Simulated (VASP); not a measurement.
# Infrared lines of InAs

InAs, cubic, space group F4̄3m (No. 216), a = 6.035 Å. The modes were computed with LDA in VASP (8 × 8 × 8 k-points), at the computed lattice constants. Each line is drawn with a width of 8 cm⁻¹, chosen for the plot; the lines are those of transverse modes, and the longitudinal ones of polar modes lie higher.

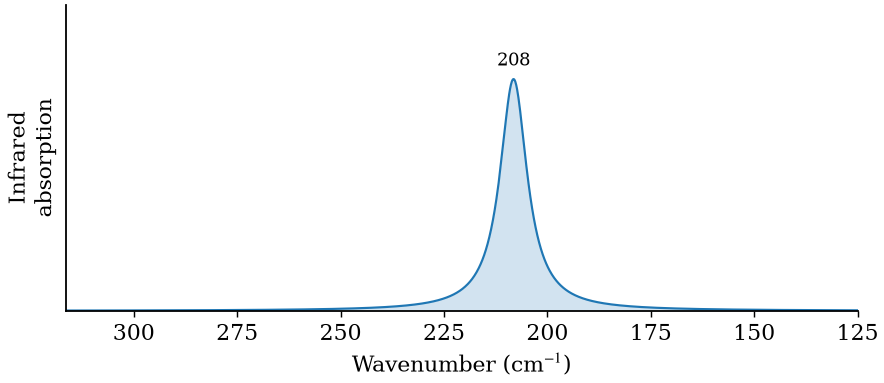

With two atoms in the primitive cell there are 3 optical modes. The two transverse ones lie at 208.2 cm⁻¹; the longitudinal one is lifted by its electric field.

Measured cost: 4.9 min on 2 MPI ranks of Intel Xeon Platinum 8259CL at 2.50GHz (Skylake/Cascade Lake), shared host (VASP, DFPT phonons and dielectric response, LDA, InAs, 2 atoms, k-mesh 8×8×8, cutoff 450 eV).
